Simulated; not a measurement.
# Ti3SiN4: what a guessed cell relaxes into, part 2 of 2

Aim: relax a trial structure of Ti3SiN4 and see where it ends.

DFT PBE, scalar-relativistic, plane waves, PAW. Earlier steps stand in the parts before.

## (4) Final relaxation

The end of the coarse run is made exact in the group found at a tolerance of 0.06 Å and reduced to its primitive cell. The moments had died out, so spin is switched off.

Contents of input.yaml:

```yaml
crystal:
  lattice:
    - [4.2433426125, 0.0, 0.0]
    - [0.0, 4.2433426125, 0.0]
    - [0.0, 0.0, 4.2433426125]
  atoms:
    - { symbol: Ti, position: [0.5, 0.0, 0.5] }
    - { symbol: Ti, position: [0.5, 0.5, 0.0] }
    - { symbol: Ti, position: [0.0, 0.5, 0.5] }
    - { symbol: Si, position: [0.0, 0.0, 0.0] }
    - { symbol: "N", position: [0.0, 0.5, 0.0] }
    - { symbol: "N", position: [0.5, 0.5, 0.5] }
    - { symbol: "N", position: [0.0, 0.0, 0.5] }
    - { symbol: "N", position: [0.5, 0.0, 0.0] }
basis:
  ecutwfc: 420
kpoints:
  mp_grid: { grid: [10, 10, 10] }
hamiltonian:
  xc: pbe
scf:
  occupations: { method: gaussian, width: 0.1 }
output:
  forces: true
  stress: true
  eigenvalues: true
  write_density: true
  write_potential: true
  elf: true
  volumetric_format: npy
relax:
  adjacent_minimum: "off"
  f_tol: 0.01
  max_steps: 80
  cell: { stress_tol: 0.05 }
```

Launch:

```sh
> dft run input.yaml --threads 1 --pin off --max-ram 2560MiB --backend cpu --events-out ev --progress --plain --runs-dir out
```

What it wrote:

```text
Warning: RAYON_NUM_THREADS=1 ignored (pool sized by the plan → 1); use --threads N
Engine: dft, x86_64-unknown-linux-gnu
Pseudopotentials: kind: paw
Pseudopotential: Ti, paw, valence charge 12, recommended cutoff 420 eV (normal), Ti.paw
Pseudopotential: Si, paw, valence charge 4, recommended cutoff 420 eV (normal), Si.paw
Pseudopotential: N, paw, valence charge 5, recommended cutoff 420 eV (normal), N.paw
Functional definition: PBE
  parameter kappa = 0.804
  parameter beta = 0.06672455060314922
  exchange = pbe_x(kappa = kappa, mu = beta*pi^2/3)
  correlation = pbe_c(beta = beta)
Crystal: 8 atoms, lattice volume = 76.405 Å³
Basis set: ecut = 420 eV, 1503 PW (Γ), exchange–correlation on 60×60×60 points (8 copies of the dense FFT grid, shifted against one another)
Bands: 38, of which v1, the nominal top of the filled ones, is band 30 counted from 1 (29 counted from 0)
Symmetry: 48 space group operations
Space group: Pm-3m (ITA 221), of the structure as read, at distance tolerance 4.2e-5 Å
k-points: 56 of 1000
Non-local potential: Ti, projectors of the file, l = 0: 3, l = 1: 2, l = 2: 3, l = 3: 1
Non-local potential: Si, projectors of the file, l = 0: 2, l = 1: 2, l = 2: 2
Non-local potential: N, projectors of the file, l = 0: 2, l = 1: 2, l = 2: 1
PAW form: soft (Blöchl's): semilocal exchange-correlation on the pseudo side does not see the compensation charge
PAW one-centre angular grid: Ti, 590 points (default); XC on 64 Gauss nodes
PAW one-centre angular grid: Si, 110 points (default); XC on 64 Gauss nodes
PAW one-centre angular grid: N, 110 points (default); XC on 64 Gauss nodes
Initial density: superposition of atomic densities (neutral atoms: chi_scale 0, normalization atom), corrected by the library's trained network
Initial wavefunctions: pseudopotential atomic-orbital guess
Functional: x = pbe(κ = 0.804, μ = 0.2195149727645171), c = pbe(β = 0.06672455060314922)
SCF iter   1: F=—  HF=-9679.776840 eV  |F-HF|=—  |Δ(HF+E_count)|=         —  Δρ=7.55e-3  dr2=2.76e-2  ethr=1.77e-3  ⟨swp⟩=4.9  Hψ=8297  notcnv=0
preconditioner: auto → Kerker (q_TF=auto, 2.621 Å⁻¹)  [metal: Δε(μ)=0.012 eV  Ē_g=8.838 eV  σ=0.100 eV  W_gap=0.07  n_scr=26 (ndim 8)  ℏωp=25.5 eV  f_vac=0.000  D(μ)=4.91/eV (n_scr^D=56)]
SCF iter   2: F=—  HF=-9679.767879 eV  |F-HF|=—  |Δ(HF+E_count)|=   8.96e-3  Δρ=3.34e-3  dr2=5.61e-3  ethr=4.60e-5  ⟨swp⟩=1.8  Hψ=2760  notcnv=0
SCF iter   3: F=—  HF=-9679.766455 eV  |F-HF|=—  |Δ(HF+E_count)|=   1.42e-3  Δρ=6.46e-4  dr2=2.63e-4  ethr=9.35e-6  ⟨swp⟩=2.1  Hψ=2870  notcnv=0
SCF iter   4: F=—  HF=-9679.766435 eV  |F-HF|=—  |Δ(HF+E_count)|=   2.00e-5  Δρ=1.18e-4  dr2=9.36e-6  ethr=4.38e-7  ⟨swp⟩=2.0  Hψ=2767  notcnv=0
SCF iter   5: F=—  HF=-9679.765659 eV  |F-HF|=—  |Δ(HF+E_count)|=   7.76e-4  Δρ=4.34e-5  dr2=1.29e-6  ethr=1.56e-8  ⟨swp⟩=2.1  Hψ=3738  notcnv=0
SCF iter   6: F=-9679.765659 eV  HF=-9679.765659 eV  |F-HF|=1.04e-8  |Δ(HF+E_count)|=   1.87e-8  Δρ=1.05e-5  dr2=5.92e-8  ethr=1.67e-10  ⟨swp⟩=10.4  Hψ=14126  notcnv=0
SCF 1 converged in 6 iterations: F = -9679.765659 eV  dr2 = 5.92e-8
relax step   1: F+E_penalty+E_count = -9679.76565869 eV  Δ(F+E_penalty+E_count) = +0.000e0 eV  max|allowed force component| = 3.753e-29 eV/Å  Δτ_max = 0.0000 Å  P = +0.657 GPa  Ω = 76.405 Å³  (6 SCF iters, dr2 threshold 1.00e-7 eV, accepted)
Crystal: 8 atoms, lattice volume = 76.551 Å³
Initial density: handed on by an earlier stage of this run
Initial wavefunctions: those handed on with the density
iter 1 solved again at ethr=2.85e-7 eV; its pass at ethr=3.10e-3 eV (dr2=1.71e-4 eV) is discarded
SCF iter   1: F=—  HF=-9679.766432 eV  |F-HF|=—  |Δ(HF+E_count)|=         —  Δρ=3.47e-4  dr2=1.62e-4  ethr=2.85e-7  ⟨swp⟩=2.3  Hψ=10438  notcnv=0
preconditioner: auto → Kerker (q_TF=auto, 2.620 Å⁻¹)  [metal: Δε(μ)=0.010 eV  Ē_g=8.832 eV  σ=0.100 eV  W_gap=0.06  n_scr=26 (ndim 8)  ℏωp=25.5 eV  f_vac=0.000  D(μ)=5.06/eV (n_scr^D=56)]
SCF iter   2: F=—  HF=-9679.765623 eV  |F-HF|=—  |Δ(HF+E_count)|=   8.08e-4  Δρ=1.56e-4  dr2=4.70e-5  ethr=2.71e-7  ⟨swp⟩=2.6  Hψ=2979  notcnv=0
SCF iter   3: F=—  HF=-9679.765613 eV  |F-HF|=—  |Δ(HF+E_count)|=   1.06e-5  Δρ=3.97e-5  dr2=2.89e-6  ethr=7.83e-8  ⟨swp⟩=2.0  Hψ=2802  notcnv=0
iter 4 did not close the SCF: its close was put off for the readings that it lacked (scf_convergence_deferred on its scf_iter line)
SCF iter   4: F=-9679.765612 eV  HF=-9679.765612 eV  |F-HF|=6.14e-8  |Δ(HF+E_count)|=   6.48e-7  Δρ=1.06e-5  dr2=8.95e-8  ethr=4.82e-9  ⟨swp⟩=2.0  Hψ=2952  notcnv=0
iter 5 did not close the SCF: its close was put off for the readings that it lacked (scf_convergence_deferred on its scf_iter line)
SCF iter   5: F=-9679.765612 eV  HF=-9679.765612 eV  |F-HF|=4.68e-9  |Δ(HF+E_count)|=   8.96e-9  Δρ=3.46e-6  dr2=8.60e-9  ethr=1.49e-10  ⟨swp⟩=2.0  Hψ=3012  notcnv=0
SCF iter   6: F=-9679.765612 eV  HF=-9679.765612 eV  |F-HF|=2.89e-10  |Δ(HF+E_count)|=   1.29e-9  Δρ=9.19e-7  dr2=6.04e-10  ethr=1.43e-11  ⟨swp⟩=4.7  Hψ=10751  notcnv=0
SCF 2 converged in 6 iterations: F = -9679.765612 eV  dr2 = 6.04e-10
relax step   2: F+E_penalty+E_count = -9679.76561198 eV  Δ(F+E_penalty+E_count) = +4.671e-5 eV  max|allowed force component| = 7.292e-30 eV/Å  Δτ_max = 0.0000 Å  P = +0.198 GPa  Ω = 76.551 Å³  energy of the carried Pulay correction = -4.349e-4 eV  (6 SCF iters, dr2 threshold 8.00e-7 eV, accepted)
Crystal: 8 atoms, lattice volume = 76.614 Å³
iter 1 solved again at ethr=5.15e-8 eV; its pass at ethr=3.10e-3 eV (dr2=3.09e-5 eV) is discarded
SCF iter   1: F=—  HF=-9679.766253 eV  |F-HF|=—  |Δ(HF+E_count)|=         —  Δρ=1.47e-4  dr2=2.95e-5  ethr=5.15e-8  ⟨swp⟩=2.3  Hψ=10487  notcnv=0
preconditioner: auto → Kerker (q_TF=auto, 2.619 Å⁻¹)  [metal: Δε(μ)=0.011 eV  Ē_g=8.827 eV  σ=0.100 eV  W_gap=0.06  n_scr=26 (ndim 8)  ℏωp=25.5 eV  f_vac=0.000  D(μ)=5.07/eV (n_scr^D=56)]
SCF iter   2: F=—  HF=-9679.765465 eV  |F-HF|=—  |Δ(HF+E_count)|=   7.88e-4  Δρ=7.04e-5  dr2=8.94e-6  ethr=4.92e-8  ⟨swp⟩=2.3  Hψ=3433  notcnv=0
SCF iter   3: F=—  HF=-9679.765463 eV  |F-HF|=—  |Δ(HF+E_count)|=   2.03e-6  Δρ=2.03e-5  dr2=5.33e-7  ethr=1.49e-8  ⟨swp⟩=2.0  Hψ=2987  notcnv=0
iter 4 did not close the SCF: its close was put off for the readings that it lacked (scf_convergence_deferred on its scf_iter line)
SCF iter   4: F=-9679.765463 eV  HF=-9679.765463 eV  |F-HF|=5.63e-8  |Δ(HF+E_count)|=   9.46e-8  Δρ=8.88e-6  dr2=6.67e-8  ethr=8.89e-10  ⟨swp⟩=2.0  Hψ=2995  notcnv=0
iter 5 did not close the SCF: its close was put off for the readings that it lacked (scf_convergence_deferred on its scf_iter line)
SCF iter   5: F=-9679.765463 eV  HF=-9679.765463 eV  |F-HF|=1.06e-9  |Δ(HF+E_count)|=   1.29e-8  Δρ=1.87e-6  dr2=2.66e-9  ethr=1.11e-10  ⟨swp⟩=2.0  Hψ=2998  notcnv=0
SCF iter   6: F=-9679.765463 eV  HF=-9679.765463 eV  |F-HF|=6.73e-11  |Δ(HF+E_count)|=  1.62e-10  Δρ=4.73e-7  dr2=1.59e-10  ethr=4.43e-12  ⟨swp⟩=4.9  Hψ=10220  notcnv=0
SCF 3 converged in 6 iterations: F = -9679.765463 eV  dr2 = 1.59e-10
relax step   3: F+E_penalty+E_count = -9679.76546292 eV  Δ(F+E_penalty+E_count) = +1.491e-4 eV  max|allowed force component| = 4.706e-30 eV/Å  Δτ_max = 0.0000 Å  P = +0.001 GPa  Ω = 76.614 Å³  energy of the carried Pulay correction = -6.231e-4 eV  (6 SCF iters, dr2 threshold 9.82e-8 eV, accepted)
Initial wavefunctions: pseudopotential atomic-orbital guess (no wavefunctions were taken with the density)
iter 1 solved again at ethr=1.84e-8 eV; its pass at ethr=3.10e-3 eV (dr2=1.10e-5 eV) is discarded
SCF iter   1: F=—  HF=-9679.766930 eV  |F-HF|=—  |Δ(HF+E_count)|=         —  Δρ=3.24e-5  dr2=3.92e-7  ethr=1.84e-8  ⟨swp⟩=3.6  Hψ=13679  notcnv=0
preconditioner: auto → Kerker (q_TF=auto, 2.619 Å⁻¹)  [metal: Δε(μ)=0.010 eV  Ē_g=8.827 eV  σ=0.100 eV  W_gap=0.06  n_scr=26 (ndim 8)  ℏωp=25.5 eV  f_vac=0.000  D(μ)=5.07/eV (n_scr^D=56)]
SCF iter   2: F=—  HF=-9679.766148 eV  |F-HF|=—  |Δ(HF+E_count)|=   7.82e-4  Δρ=1.26e-5  dr2=9.38e-8  ethr=6.54e-10  ⟨swp⟩=2.5  Hψ=3933  notcnv=0
SCF iter   3: F=—  HF=-9679.766148 eV  |F-HF|=—  |Δ(HF+E_count)|=   1.79e-9  Δρ=7.90e-6  dr2=3.11e-8  ethr=1.56e-10  ⟨swp⟩=1.2  Hψ=2144  notcnv=0
SCF iter   4: F=—  HF=-9679.766148 eV  |F-HF|=—  |Δ(HF+E_count)|=   4.79e-9  Δρ=1.16e-6  dr2=6.75e-10  ethr=5.18e-11  ⟨swp⟩=2.0  Hψ=2962  notcnv=0
SCF iter   5: F=—  HF=-9679.766148 eV  |F-HF|=—  |Δ(HF+E_count)|=  2.91e-11  Δρ=4.50e-7  dr2=1.04e-10  ethr=1.12e-12  ⟨swp⟩=2.0  Hψ=2953  notcnv=0
SCF iter   6: F=-9679.766148 eV  HF=-9679.766148 eV  |F-HF|=9.09e-12  |Δ(HF+E_count)|=  1.64e-11  Δρ=1.80e-7  dr2=1.57e-11  ethr=1.00e-12  ⟨swp⟩=5.7  Hψ=8407  notcnv=0
SCF 4 converged in 6 iterations: F = -9679.766148 eV  dr2 = 1.57e-11
relax step   4: F+E_penalty+E_count = -9679.76614787 eV  Δ(F+E_penalty+E_count) = -6.849e-4 eV  max|allowed force component| = 8.447e-30 eV/Å  Δτ_max = 0.0000 Å  P = +0.013 GPa  Ω = 76.614 Å³  stress off target by 1.33e-2 GPa  SCF on the basis re-selected at this cell (its energy is not comparable with the rows above)  (6 SCF iters)
basis re-selected at this cell: Δ(F+E_penalty+E_count) = -6.849e-4 eV, ΔP = +0.013 GPa vs the last step (what re-selecting the basis moved, of the pressure what is left beyond the Pulay correction that the steps carried, after the strain that the cell walked since its last selection, with what the two solves' SCF thresholds leave and, on support functions, any second-order correction that the steps lacked; it is no measure of the basis error at this ecutwfc). This SCF's stress stands 1.33e-2 GPa from its target on what of the cell is left free (relax.cell.stress_tol is 5.00e-2 GPa) and its largest allowed force component is 8.45e-30 eV/Å (relax.f_tol is 1.00e-2 eV/Å): within both
SCF converged after 6 iterations
Free energy (F): -9679.766148 eV
Harris-Foulkes:  -9679.766148 eV  (|F-HF|=9.09e-12)
Internal energy: -9679.740783 eV  (E = F + TS)
E sigma→0 (E₀):  -9679.753466 eV
Entropy (-TS):   -0.025365 eV (-3.171 meV/atom)
Fermi energy:    16.072739 eV
--- Per-component energies (eV) ---
  E_band       = -263.846037
  E_kinetic    = 1391.128503
  E_local      = -2896.763804  (includes V_loc(G=0)·N_el)
  E_nonlocal   = 224.912943
  E_hartree    = 1166.092892
  E_xc         = -595.813505
  E_vxc        = -729.053268  (∫ρ·V_xc dr)
  E_paw        = -4160.796484  (= ΣΔE_a)
  E_vpaw       = -586.257025  (= ΣTr[D̂ρ^β])
  E_aug_tail   = 0.000735  (compensation charges beyond the density's cutoff)
  E_ewald      = -4808.502065
  E_smearing   = -0.025365  (= −TS)
  E_closure    = 0.000000  (closes the sum)
  Σ components = -9679.766148   (vs F -9679.766148, Δ=0.00e0)
--- Forces (eV/Å), atoms counted from 1 ---
  atom   1  Ti     0.00000000     0.00000000    -0.00000000
  atom   2  Ti     0.00000000     0.00000000     0.00000000
  atom   3  Ti    -0.00000000    -0.00000000    -0.00000000
  atom   4  Si     0.00000000    -0.00000000     0.00000000
  atom   5  N      0.00000000     0.00000000     0.00000000
  atom   6  N     -0.00000000     0.00000000     0.00000000
  atom   7  N     -0.00000000     0.00000000    -0.00000000
  atom   8  N      0.00000000     0.00000000    -0.00000000
  max |Σ_I F_I| component: 1.24e-29 eV/Å
--- Stress (GPa, compression-positive) ---
        0.013294      -0.000000       0.000000
       -0.000000       0.013294       0.000000
        0.000000       0.000000       0.013294
  P = ⅓ Tr σ = 0.0133 GPa (0.133 kbar)
--- Band table (eV; the first three rows and the last of 56) ---
  k-point 0: bands = ["-41.7785", "-41.6833", "-41.6833", "-18.2373", "-18.2373", "-18.2373", "-18.0159", "-18.0159", "-18.0159", "-17.8562", "-17.8562", "-17.8562", "-2.0501", "0.1788", "0.4144", "0.4144", "8.3157", "8.3157", "8.3157", "11.9235", "11.9235", "11.9235", "12.7399", "12.7399", "12.7399", "12.8798", "13.4918", "13.4918", "13.4918", "13.8568", "13.8568", "13.8568", "16.1602", "16.1602", "16.1602", "16.9414", "16.9414", "17.6531"]
  k-point 1: bands = ["-41.7764", "-41.6853", "-41.6833", "-18.2318", "-18.2318", "-18.2306", "-18.0179", "-18.0175", "-18.0175", "-17.8677", "-17.8600", "-17.8600", "-1.9857", "0.2096", "0.3795", "0.4556", "8.2619", "8.3185", "8.3185", "11.5870", "11.7697", "11.7697", "12.4837", "12.5756", "12.5756", "12.9851", "13.5316", "13.5787", "13.5787", "13.7015", "14.0727", "14.0727", "16.0976", "16.3216", "16.3216", "16.9647", "17.3524", "17.7809"]
  k-point 2: bands = ["-41.7704", "-41.6912", "-41.6832", "-18.2167", "-18.2167", "-18.2107", "-18.0229", "-18.0226", "-18.0226", "-17.9001", "-17.8700", "-17.8700", "-1.8001", "0.2056", "0.3553", "0.5663", "8.1711", "8.3258", "8.3258", "10.9892", "11.4166", "11.4166", "11.8925", "12.2213", "12.4317", "12.4317", "13.3955", "13.3955", "13.6454", "14.3805", "14.7828", "14.7828", "15.9248", "16.7058", "16.7058", "17.0126", "17.9633", "18.1055"]
  k-point 55: bands = ["-41.7142", "-41.7142", "-41.7142", "-18.4169", "-18.2642", "-18.2642", "-18.2642", "-17.8673", "-17.8673", "-17.8673", "-17.8337", "-17.8337", "0.6170", "0.6170", "0.6170", "1.4105", "3.8972", "8.1451", "8.1451", "8.1451", "10.5142", "10.5142", "10.5142", "10.6954", "10.6954", "10.6954", "11.9287", "11.9287", "16.9663", "17.7078", "17.7078", "17.7078", "17.9402", "17.9402", "18.1050", "18.1050", "18.1050", "18.1659"]
--- Relaxed structure (3 steps of the walk, 3 accepted, 1 SCFs on fresh bases) ---
  F+E_penalty+E_count = -9679.76614787 eV   max|allowed force component| = 8.447e-30 eV/Å   (the final SCF, on the basis selected at the relaxed cell)
  cell:  # Å, volume = 76.6141 Å³
    - [4.247202488160484, -8.024708101613482e-36, 2.407412430484045e-35]
    - [-8.024708101613482e-36, 4.247202488160484, 4.012354050806741e-36]
    - [2.407412430484045e-35, 4.012354050806741e-36, 4.247202488160484]
  atoms:
    - { symbol: Ti, position: [0.5, -5.078715466759832e-39, 0.5] }
    - { symbol: Ti, position: [0.5, 0.5, -2.30850699950099e-40] }
    - { symbol: Ti, position: [-3.947547024071774e-38, 0.5, 0.5] }
    - { symbol: Si, position: [7.872008976917577e-38, 9.695729528779528e-39, -2.3085070253124755e-40] }
    - { symbol: N, position: [-6.232968969150183e-39, 0.5, -3.924461953351008e-39] }
    - { symbol: N, position: [0.5, 0.5, 0.5] }
    - { symbol: N, position: [2.5162726659378474e-38, -6.925521090019603e-39, 0.5] }
    - { symbol: N, position: [0.5, -2.354677171741892e-38, 1.615954921159433e-39] }
```

It took 22 s on 1 thread of Intel Xeon 6975P-C (Granite Rapids), shared host; peak memory 0.49 GiB.

Relaxation path:

```csv
step,E - E(step 1) (eV/cell),largest force component (eV/Å),pressure (GPa),volume (Å³)
1,0.0000,0.0000,0.66,76.41
2,0.0000,0.0000,0.20,76.55
3,0.0002,0.0000,0.00,76.61
4,-0.0005,0.0000,0.01,76.61
```

Step 1 is the start. Step 4 repeats the geometry before it on a plane-wave basis chosen anew for that cell, so its energy need not be comparable with the rows above.

|  | before | after | change |
| --- | --- | --- | --- |
| a (Å) | 4.243 | 4.247 | +0.1 % |
| b (Å) | 4.243 | 4.247 | +0.1 % |
| c (Å) | 4.243 | 4.247 | +0.1 % |
| volume (Å³/atom) | 9.55 | 9.58 | +0.3 % |
| shortest distance (Å) | 2.122 | 2.124 | +0.1 % |
| space group (0.01 Å) | Pm-3m | Pm-3m | same |

Forces and stress were held to the start's 48 operations: a distortion of lower symmetry was not tested.

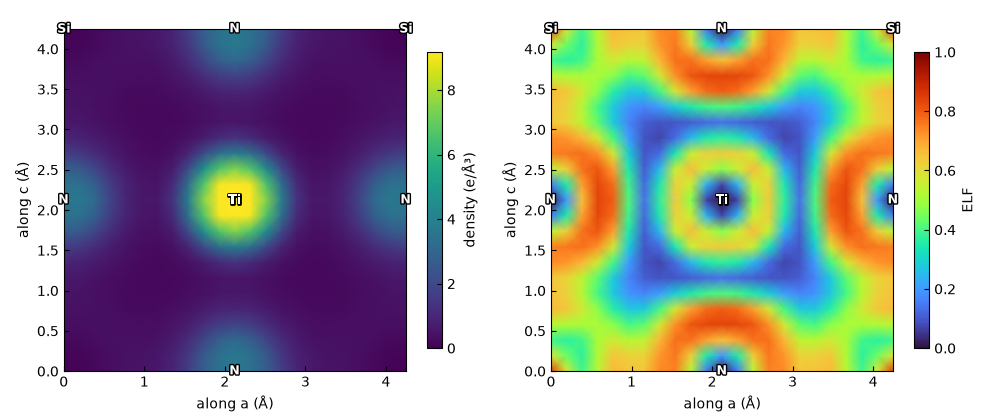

Density (left) and ELF (right) in a lattice plane of the grid's cell (edges 4.25 and 4.25 Å, at 0.000 of the third edge), which holds Ti and Si and N. Only atoms in the plane are labelled; the density scale stops at 9.18 e/Å³. Both are smooth fields of the valence electrons: close to the nuclei they are not physical.

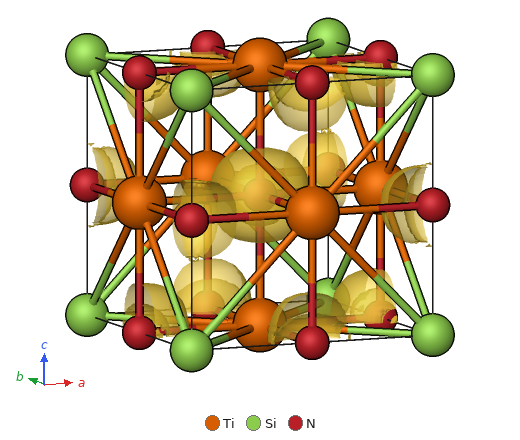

Surface of ELF = 0.76, drawn in one cell.

The highest ELF values outside the cores: 0.84 beside N, off the lines to its neighbours, 0.7 Å from N; 0.82 in the shell around N, 0.7 Å from N; 0.67 on the Si–N line, 0.8 Å from Si.

## (5) Changing settings: mp_grid.shift [0.5, 0.5, 0.5], f_tol 0.05, max_displacement 0.5

input.yaml, as its differences from that of step 4:

```diff
@@ -17,3 +17,3 @@
 kpoints:
-  mp_grid: { grid: [10, 10, 10] }
+  mp_grid: { grid: [10, 10, 10], shift: [0.5, 0.5, 0.5] }
 hamiltonian:
@@ -24,12 +24,9 @@
   forces: true
+  eigenvalues: true
   stress: true
-  eigenvalues: true
-  write_density: true
-  write_potential: true
-  elf: true
-  volumetric_format: npy
 relax:
   adjacent_minimum: "off"
-  f_tol: 0.01
+  f_tol: 0.05
   max_steps: 80
   cell: { stress_tol: 0.05 }
+  max_displacement: 0.5
```

Launch:

```sh
> dft run input.yaml --threads 1 --pin off --max-ram 2560MiB --backend cpu --events-out ev --progress --plain --runs-dir out
```

What it wrote (excerpt; [...] marks lines left out):

```text
Warning: RAYON_NUM_THREADS=1 ignored (pool sized by the plan → 1); use --threads N
[...]
[... 5 set-up lines as earlier in the session ...]
[...]
Crystal: 8 atoms, lattice volume = 76.405 Å³
[...]
    - { symbol: Ti, position: [0.5, 0.5, -2.5393577347770203e-39] }
    - { symbol: Ti, position: [-7.133286725204558e-38, 0.5, 0.5] }
    - { symbol: Si, position: [8.749241645665582e-38, -4.986375186231007e-38, 4.84786476342228e-39] }
    - { symbol: N, position: [-3.439675477137518e-38, 0.5, -4.3861633597572167e-39] }
    - { symbol: N, position: [0.5, 0.5, 0.5] }
    - { symbol: N, position: [9.92658020750042e-39, 3.3242501258345723e-38, 0.5] }
    - { symbol: N, position: [0.5, -1.6621250608373407e-38, -2.5393577347770203e-39] }
```

Wall time 12 s (1 thread of Intel Xeon 6975P-C (Granite Rapids), shared host); peak memory 0.43 GiB.

```csv
run,ending,energy change,pressure (GPa),gap (eV),force (eV/Å),cycles,time
step 4,converged,0,0.0,0.00,0.00,-,22 s
variant,converged,+0.5 meV/atom,0.0,0.00,0.00,-,12 s
```

Changing the k-point mesh, convergence setting and walk settings leaves the energy as it was (+0.5 meV/atom).

## (6) Results

What follows sums up all 2 parts. Changes of volume or cell count from the first structure of part 1.

| quantity | value |
| --- | --- |
| symmetry at the end (tolerance 0.05 Å) | space group Pm-3m (No. 221) |
| conventional cell | a = 4.247 Å, b = 4.247 Å, c = 4.247 Å, α = 90.00°, β = 90.00°, γ = 90.00° |
| volume | 9.58 Å³/atom |
| energy over the elements (uncorrected; H, N, O, F and Cl as molecules) | -1.11 eV/atom |
| gap on the mesh | none (metal) |

The space group Pm-3m (No. 221) is kept, and the volume per atom shrinks by 22.7 % from the first guess. A negative formation energy is needed for stability but isn't enough; other structures and compounds were not set against it here. No finished test with a distortion of lower symmetry is shown, so the end may be a saddle point. Other magnetic orders were not searched.
